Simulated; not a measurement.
## The hydrogen interstitial H_i (bond centre, by Br) in LiBr (Fm-3m) at charge +1

One charge state (+1) of a hydrogen interstitial in LiBr (Fm-3m), run in a cell of 90 host atoms with 1 H put in.

Calculated with an electronic-structure code; plane-wave PAW DFT, PBE; relaxation and single points of a defect supercell at fixed charge in a uniform background.

## Step 1: The starting structure

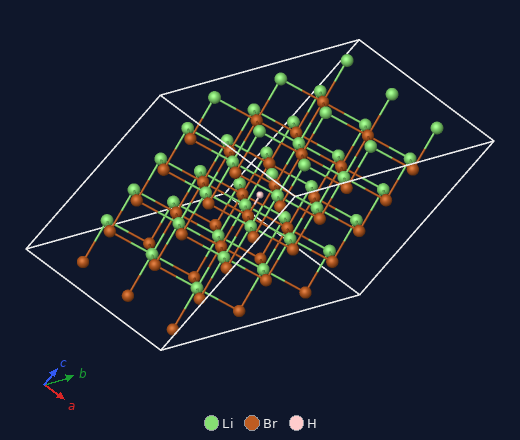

The cell as given, from a free direction (lithium green, bromine orange, hydrogen pink).

The cell holds 91 atoms: 45 Li, 45 Br and 1 H. Its edges and angles: a = 11.686 Å, b = 11.686 Å, c = 19.477 Å, α = 60.0°, β = 60.0°, γ = 60.0°. It derives from LiBr (space group Fm-3m). Nearest the centre at fractional (0.417, 0.583, 0.550): H91 at 0.00 Å, Br46 at 1.38 Å, Li57 at 1.38 Å, Li77 at 3.08 Å, Br48 at 3.08 Å, Li85 at 3.08 Å, Li47 at 3.08 Å, Br18 at 3.08 Å. The cell carries charge +1.

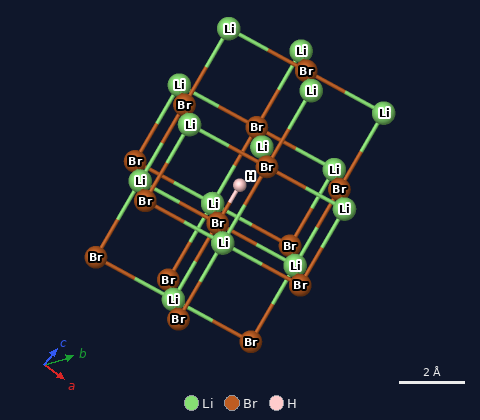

The atoms within 5 Å of the centre.

Known beforehand: the electronic dielectric constant, 3.56, and the static one, 12.63, from a response run on this crystal (DFPT, PBEsol) at that run's own cell.

The cell's shortest repeat is 11.7 Å.

## Step 2: Relaxation, PBE

Each atom starts 0.05 Å or so off its site in a random direction. Forces are taken at the zone centre alone. The cell holds 1 electron fewer than the neutral one, with a uniform background that keeps it neutral on the whole.

The input, qp1.relax_smeared/input.yaml:

```yaml
crystal:
  lattice:
    - [0.0, 2.75444022, 2.75444022]
    - [2.75444022, 0.0, 2.75444022]
    - [2.75444022, 2.75444022, 0.0]
  atoms:
    - { symbol: Li, position: [0.0, 0.0, 0.0] }
    - { symbol: Br, position: [0.5, 0.5, 0.5] }
  supercell: [3, 3, 5]
  defects:
    - { interstitial: { symbol: H, position: [0.416667, 0.583333, 0.55] } }
total_charge: 1
basis:
  ecutwfc: 420
  xc_grid: 2
hamiltonian:
  xc: pbe
kpoints:
  mp_grid: { grid: [1, 1, 1] }
scf:
  occupations: { method: fermi_dirac, width: 0.01 }
  max_iter: 100
output:
  forces: true
  charged_corrections: { epsilon: 3.56, static_epsilon: 12.63 }
relax:
  f_tol: 0.01
  max_steps: 80
  random_displacement: { amplitude: 0.05, seed: 7 }
checkpoint:
  write: "../qp1.relax_smeared.run"
  compress: false
  write_wavefunctions: true
  write_every: 100000
```

Command:

```console
$ dft run input.yaml --threads 4 --pin off --max-ram 7536MiB --backend cpu --events-out ev --progress --plain --runs-dir out
```

Numbers of over 12 decimals in the logs are rounded to 6 here.

Output:

```text
[... repeated set-up lines and file paths are left out, and long positions are rounded to six places ...]
Engine: dft, x86_64-unknown-linux-gnu
Pseudopotentials: kind: paw
Pseudopotential: Li, paw, valence charge 3, recommended cutoff 420 eV (normal), Li.paw
Pseudopotential: Br, paw, valence charge 7, recommended cutoff 420 eV (normal), Br.paw
Pseudopotential: H, paw, valence charge 1, recommended cutoff 420 eV (normal), H.paw
Functional definition: PBE
  parameter kappa = 0.804
  parameter beta = 0.066725
  exchange = pbe_x(kappa = kappa, mu = beta*pi^2/3)
  correlation = pbe_c(beta = beta)
Crystal: 91 atoms, lattice volume = 1880.800 Å³
Basis set: ecut = 420 eV, 36763 PW (Γ), exchange–correlation on 160×160×270 points (8 copies of the dense FFT grid, shifted against one another)
Bands: 316, of which v1, the nominal top of the filled ones, is band 225 counted from 1 (224 counted from 0)
Symmetry: 1 space group operations
k-points: 1
Non-local potential: Li, projectors of the file, l = 0: 3, l = 1: 2, l = 2: 1
Non-local potential: Br, projectors of the file, l = 0: 2, l = 1: 2, l = 2: 2
Non-local potential: H, projectors of the file, l = 0: 2, l = 1: 1
PAW form: soft (Blöchl's): semilocal exchange-correlation on the pseudo side does not see the compensation charge
PAW one-centre angular grid: Li, 110 points (default); XC on 64 Gauss nodes
PAW one-centre angular grid: Br, 110 points (default); XC on 64 Gauss nodes
PAW one-centre angular grid: H, 110 points (default); XC on 64 Gauss nodes
Initial density: superposition of atomic densities (neutral atoms scaled as one to the charged cell's electrons: chi_scale 0, normalization atom), corrected by the library's trained network
Initial wavefunctions: pseudopotential atomic-orbital guess
Functional: x = pbe(κ = 0.804, μ = 0.219515), c = pbe(β = 0.066725)
SCF iter   1: F=—  HF=-134607.958158 eV  |F-HF|=—  |Δ(HF+E_count)|=         —  Δρ=2.53e-3  dr2=3.99e-1  ethr=1.77e-3  ⟨swp⟩=9.0  Hψ=1652  notcnv=0  defer=53
preconditioner: auto → Resta (q_TF=auto, 2.150 Å⁻¹)  ε∞=2.9  [insulator: Δε(μ)=3.074 eV  Ē_g=11.708 eV  σ=0.010 eV  W_gap=1.00  n_scr=304 (ndim 8)  ℏωp=16.2 eV  f_vac=0.000  D(μ)=0.00/eV (n_scr^D=0)  ε∞_Penn≈2.9]
SCF iter   2: F=—  HF=-134607.849727 eV  |F-HF|=—  |Δ(HF+E_count)|=   1.08e-1  Δρ=1.26e-3  dr2=8.46e-2  ethr=8.87e-5  ⟨swp⟩=3.0  Hψ=558  notcnv=0  defer=84
SCF iter   3: F=—  HF=-134607.819351 eV  |F-HF|=—  |Δ(HF+E_count)|=   3.04e-2  Δρ=3.88e-4  dr2=5.89e-3  ethr=1.88e-5  ⟨swp⟩=4.0  Hψ=601  notcnv=0  defer=86
SCF iter   4: F=—  HF=-134607.818551 eV  |F-HF|=—  |Δ(HF+E_count)|=   8.01e-4  Δρ=9.29e-5  dr2=2.93e-4  ethr=1.31e-6  ⟨swp⟩=4.0  Hψ=601  notcnv=0  defer=86
SCF iter   5: F=—  HF=-134607.819930 eV  |F-HF|=—  |Δ(HF+E_count)|=   1.38e-3  Δρ=2.41e-5  dr2=1.51e-5  ethr=6.51e-8  ⟨swp⟩=2.0  Hψ=473  notcnv=0  defer=86
SCF iter   6: F=-134607.819935 eV  HF=-134607.819935 eV  |F-HF|=3.27e-7  |Δ(HF+E_count)|=   5.57e-6  Δρ=5.32e-6  dr2=6.96e-7  ethr=5.56e-10  ⟨swp⟩=6.0  Hψ=954  notcnv=0
SCF 1 converged in 6 iterations: F = -134607.819935 eV  dr2 = 6.96e-7
  greatest PAW one-centre occupation: 1.000 electrons in one spin orbital (limit 2), on the Li atom at site 14 (counted from 0), in its partial waves of l = 0
relax step   1: F+E_penalty+E_count = -134607.81993540 eV  Δ(F+E_penalty+E_count) = +0.000e0 eV  max|allowed force component| = 3.240e0 eV/Å  Δτ_max = 0.0000 Å  (6 SCF iters, dr2 threshold 2.50e-6 eV, accepted)
[... the SCF cycles and remarks between the steps are left out from here to the last step ...]
relax step   2: F+E_penalty+E_count = -134609.00617739 eV  Δ(F+E_penalty+E_count) = -1.186e0 eV  max|allowed force component| = 1.867e0 eV/Å  Δτ_max = 0.1995 Å  (5 SCF iters, dr2 threshold 1.00e-4 eV, accepted)
relax step   3: F+E_penalty+E_count = -134609.45592285 eV  Δ(F+E_penalty+E_count) = -4.497e-1 eV  max|allowed force component| = 7.491e-1 eV/Å  Δτ_max = 0.1948 Å  (5 SCF iters, dr2 threshold 1.00e-4 eV, accepted)
relax step   4: F+E_penalty+E_count = -134609.62828102 eV  Δ(F+E_penalty+E_count) = -1.724e-1 eV  max|allowed force component| = 2.546e-1 eV/Å  Δτ_max = 0.1941 Å  (5 SCF iters, dr2 threshold 9.04e-5 eV, accepted)
relax step   5: F+E_penalty+E_count = -134609.69294748 eV  Δ(F+E_penalty+E_count) = -6.467e-2 eV  max|allowed force component| = 4.309e-1 eV/Å  Δτ_max = 0.1925 Å  (5 SCF iters, dr2 threshold 7.48e-6 eV, accepted)
relax step   6: F+E_penalty+E_count = -134609.75182909 eV  Δ(F+E_penalty+E_count) = -5.888e-2 eV  max|allowed force component| = 5.150e-1 eV/Å  Δτ_max = 0.1958 Å  (4 SCF iters, dr2 threshold 2.14e-5 eV, accepted)
relax step   7: F+E_penalty+E_count = -134609.81332416 eV  Δ(F+E_penalty+E_count) = -6.150e-2 eV  max|allowed force component| = 1.871e-1 eV/Å  Δτ_max = 0.2000 Å  (4 SCF iters, dr2 threshold 1.00e-4 eV, accepted)
relax step   8: F+E_penalty+E_count = -134609.84996123 eV  Δ(F+E_penalty+E_count) = -3.664e-2 eV  max|allowed force component| = 1.422e-1 eV/Å  Δτ_max = 0.2000 Å  (5 SCF iters, dr2 threshold 4.62e-6 eV, accepted)
relax step   9: F+E_penalty+E_count = -134609.89688827 eV  Δ(F+E_penalty+E_count) = -4.693e-2 eV  max|allowed force component| = 1.777e-1 eV/Å  Δτ_max = 0.1927 Å  (5 SCF iters, dr2 threshold 2.67e-6 eV, accepted)
relax step  10: F+E_penalty+E_count = -134609.96114599 eV  Δ(F+E_penalty+E_count) = -6.426e-2 eV  max|allowed force component| = 1.950e-1 eV/Å  Δτ_max = 0.2000 Å  (5 SCF iters, dr2 threshold 1.82e-5 eV, accepted)
relax step  11: F+E_penalty+E_count = -134610.00456189 eV  Δ(F+E_penalty+E_count) = -4.342e-2 eV  max|allowed force component| = 2.468e-1 eV/Å  Δτ_max = 0.1916 Å  (4 SCF iters, dr2 threshold 3.80e-5 eV, accepted)
relax step  12: F+E_penalty+E_count = -134610.02629703 eV  Δ(F+E_penalty+E_count) = -2.174e-2 eV  max|allowed force component| = 1.567e-1 eV/Å  Δτ_max = 0.1697 Å  (5 SCF iters, dr2 threshold 6.09e-5 eV, accepted)
relax step  13: F+E_penalty+E_count = -134610.04908955 eV  Δ(F+E_penalty+E_count) = -2.279e-2 eV  max|allowed force component| = 1.345e-2 eV/Å  Δτ_max = 0.1323 Å  (5 SCF iters, dr2 threshold 9.89e-6 eV, accepted)
relax step  14: F+E_penalty+E_count = -134610.04909049 eV  Δ(F+E_penalty+E_count) = -9.360e-7 eV  max|allowed force component| = 1.342e-2 eV/Å  Δτ_max = 0.0000 Å  (3 SCF iters, accepted)
relax step  15: F+E_penalty+E_count = -134610.04952763 eV  Δ(F+E_penalty+E_count) = -4.371e-4 eV  max|allowed force component| = 8.949e-3 eV/Å  Δτ_max = 0.0351 Å  (6 SCF iters, accepted)
relax step  16: F+E_penalty+E_count = -134610.05016372 eV  Δ(F+E_penalty+E_count) = -6.361e-4 eV  max|allowed force component| = 1.210e-2 eV/Å  Δτ_max = 0.0098 Å  (5 SCF iters, accepted)
SCF iter   1: F=—  HF=-134610.049131 eV  |F-HF|=—  |Δ(HF+E_count)|=         —  Δρ=1.71e-4  dr2=6.59e-4  ethr=1.04e-6  ⟨swp⟩=6.0  Hψ=970  notcnv=0  defer=87
SCF iter   2: F=—  HF=-134610.049083 eV  |F-HF|=—  |Δ(HF+E_count)|=   4.76e-5  Δρ=8.86e-5  dr2=1.34e-4  ethr=1.47e-7  ⟨swp⟩=2.0  Hψ=365  notcnv=0  defer=87
SCF iter   3: F=—  HF=-134610.049063 eV  |F-HF|=—  |Δ(HF+E_count)|=   2.05e-5  Δρ=1.77e-5  dr2=7.36e-6  ethr=2.98e-8  ⟨swp⟩=3.0  Hψ=430  notcnv=0  defer=87
SCF iter   4: F=—  HF=-134610.050364 eV  |F-HF|=—  |Δ(HF+E_count)|=   1.30e-3  Δρ=3.83e-6  dr2=3.29e-7  ethr=1.64e-9  ⟨swp⟩=2.0  Hψ=454  notcnv=0  defer=87
SCF iter   5: F=-134610.050364 eV  HF=-134610.050364 eV  |F-HF|=1.52e-8  |Δ(HF+E_count)|=   2.21e-7  Δρ=1.03e-6  dr2=2.07e-8  ethr=2.22e-11  ⟨swp⟩=4.0  Hψ=950  notcnv=0
SCF 17 converged in 5 iterations: F = -134610.050364 eV  dr2 = 2.07e-8
relax step  17: F+E_penalty+E_count = -134610.05036434 eV  Δ(F+E_penalty+E_count) = -2.006e-4 eV  max|allowed force component| = 2.976e-3 eV/Å  Δτ_max = 0.0132 Å  (5 SCF iters, accepted)
NSCF: frozen V_eff on 1 k-points
the band table was solved once a step of the walk had ended and its energy, with any forces and stress, was formed, with the checks that follow a solve (1514 applications of the Hamiltonian). They found nothing against the state; [...]
SCF converged after 5 iterations
Free energy (F): -134610.050364 eV
Harris-Foulkes:  -134610.050364 eV  (|F-HF|=1.52e-8)
Internal energy: -134610.050364 eV  (E = F + TS)
E sigma→0 (E₀):  -134610.050364 eV
Fermi energy:    4.369523 eV
--- Per-component energies (eV) ---
  E_band       = -4606.993530
  E_kinetic    = 7015.055003
  E_local      = -14132.585316  (includes V_loc(G=0)·N_el)
  E_nonlocal   = 1669.905747
  E_hartree    = 3632.182978
  E_xc         = -12421.021884
  E_vxc        = -5328.485877  (∫ρ·V_xc dr)
  E_paw        = -102042.846383  (= ΣΔE_a)
  E_vpaw       = -1095.248916  (= ΣTr[D̂ρ^β])
  E_aug_tail   = -0.000584  (compensation charges beyond the density's cutoff)
  E_ewald      = -18330.739924
  E_smearing   = -0.000000  (= −TS)
  E_closure    = 0.000000  (closes the sum)
  E_deformation_potential = 10.538276  (in the stress; not in F)
  Σ components = -134610.050364   (vs F -134610.050364, Δ=0.00e0)
--- Forces (eV/Å), atoms counted from 1 ---
  atom   1  Li    -0.00009978    -0.00000101     0.00015009
  atom   2  Br    -0.00013847     0.00012946    -0.00005679
  [... 15 atoms left out ...]
  atom  18  Br    -0.00159424     0.00166846     0.00127430
  [... 27 atoms left out ...]
  atom  46  Br     0.00291014    -0.00188430    -0.00297573
  atom  47  Li    -0.00045590     0.00020237    -0.00005486
  atom  48  Br     0.00140318     0.00092566    -0.00037419
  [... 6 atoms left out ...]
  atom  55  Li     0.00063229     0.00106191    -0.00027813
  atom  56  Br     0.00005189    -0.00039325     0.00013406
  atom  57  Li     0.00012503     0.00004078     0.00031026
  [... 19 atoms left out ...]
  atom  77  Li     0.00026435    -0.00068858     0.00011171
  [... 7 atoms left out ...]
  atom  85  Li     0.00032889     0.00045891    -0.00050444
  [... 5 atoms left out ...]
  atom  91  H     -0.00010488     0.00099783    -0.00033958
  max |Σ_I F_I| component: 1.67e-4 eV/Å
--- Charged-cell corrections in eV (Makov–Payne, q = +1.000 e, ε = 12.630) ---
  F (periodic)     = -134610.050364  (uncorrected; the corrections below are reported, never added to it)
  E_corr1          = +0.125276  (monopole, q²α_M/2εL)
  F Makov-Payne    = -134609.925088  (F + E_corr1; no measured alignment; for a localised charge, not one spread in a band: unchecked)
  no potential alignment in this run, which stands beside a crystal: run the host's input off dft write-host-input, and read the two finished runs by dft place-levels (neither reads a slab, a wire or a sheet, whose cell leaves a vacuum)
--- Band table (eV) ---
  k-point 0: bands = ["-42.4911", "-42.4909", "-42.4216", "-42.4082", [... 308 left out ...] "10.7465", "10.7566", "10.7742", "10.7779"]
--- Relaxed structure (17 steps of the walk, 17 accepted, 0 SCFs on fresh bases) ---
  F+E_penalty+E_count = -134610.05036434 eV   max|allowed force component| = 2.976e-3 eV/Å
  atoms:
    - { symbol: Li, position: [0.000697, -0.001139, 0.001158] }
    - { symbol: Br, position: [0.168114, 0.168882, 0.097778] }
    [... 15 atoms left out ...]
    - { symbol: Br, position: [0.186797, 0.502103, 0.686664] }
    [... 27 atoms left out ...]
    - { symbol: Br, position: [0.481727, 0.500401, 0.511810] }
    - { symbol: Li, position: [0.333762, 0.298389, 0.599584] }
    - { symbol: Br, position: [0.500182, 0.503656, 0.699457] }
    [... 6 atoms left out ...]
    - { symbol: Li, position: [0.326570, 0.676221, 0.394013] }
    - { symbol: Br, position: [0.504320, 0.838094, 0.497192] }
    - { symbol: Li, position: [0.333624, 0.704134, 0.599533] }
    [... 19 atoms left out ...]
    - { symbol: Li, position: [0.673075, 0.326982, 0.604977] }
    [... 7 atoms left out ...]
    - { symbol: Li, position: [0.680615, 0.683318, 0.390220] }
    [... 5 atoms left out ...]
    - { symbol: H, position: [0.334396, 0.501302, 0.599108] }
```

The job ended after 92 s (4 threads of Intel Xeon 6975P-C (Granite Rapids), shared host; peak memory 2.2 GiB).

The steps of the relaxation:

```tsv
step	energy less that of the first step (eV)	largest force component (eV/Å)
1	0.0000	3.2398
2	-1.1862	1.8668
3	-1.6360	0.7491
4	-1.8083	0.2546
5	-1.8730	0.4309
6	-1.9319	0.5150
7	-1.9934	0.1871
8	-2.0300	0.1422
9	-2.0770	0.1777
10	-2.1412	0.1950
11	-2.1846	0.2468
12	-2.2064	0.1567
13	-2.2292	0.0134
14	-2.2292	0.0134
15	-2.2296	0.0089
16	-2.2302	0.0121
17	-2.2304	0.0030
```

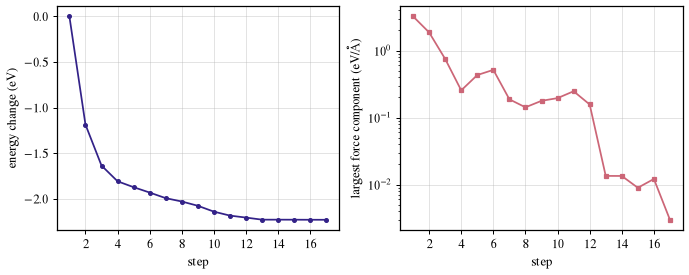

Energy and largest force along the relaxation.

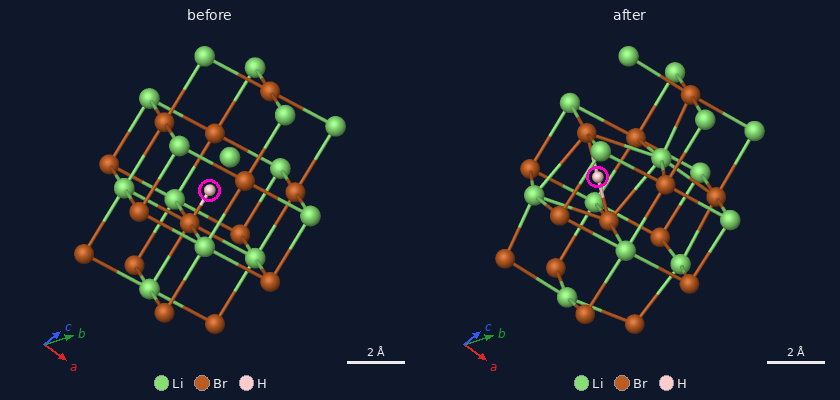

Before and after: the atoms that start within 5 Å of the centre. H91, which moves most, is ringed if it is among them.

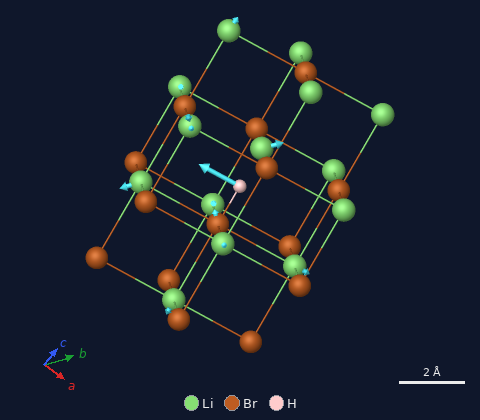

Displacements in the relaxation from the typed sites near the centre, scaled, the mean shift taken out; the longest in the cell stands for 1.36 Å.

The atoms that moved most (Å, from the sites as typed, ahead of the random displacement, the mean shift of all atoms taken out):

```tsv
atom	dx	dy	dz	length
H91	-0.005	0.000	-1.357	1.357
Li57	0.300	-0.001	0.313	0.433
Li47	-0.298	0.001	-0.284	0.412
Li85	0.000	-0.016	0.254	0.254
Br18	-0.169	-0.014	0.185	0.251
Li29	0.240	0.014	0.013	0.241
Li75	-0.238	-0.014	0.015	0.239
Li19	0.001	0.016	-0.224	0.225
```

The largest force component ends at 0.0030 eV/Å, within the tolerance of 0.01 eV/Å. The energy fell by 2.23 eV, counted from the randomly displaced start.

Neighbours of H91 at the end:

```tsv
atom	distance (Å)
Br46	1.711
Br18	1.715
Li57	2.370
Li47	2.370
Br26	3.384
Br16	3.385
Br38	3.386
Br48	3.386
```

Among the atoms that came to bonding distance: Br18–H91 1.72 Å (from 3.08).

(Continued in part 2 of 2.)

[Logs are printed without paths, hosts, clocks, repeated set-up lines and the standing remarks that a program may print on its own settings, such as how far it seeks lower states.]

[Hosts, paths, dates, database ids (printed as entryN), source tags and the programs' standing remarks are cut or masked in the printed files.]

[A defect's name tells the site on which it was built; relaxed atoms can leave that site.]

[For some hosts the program warned that the k-mesh of the response run may be too coarse for force constants and the static dielectric constant; such warnings are not shown here.]
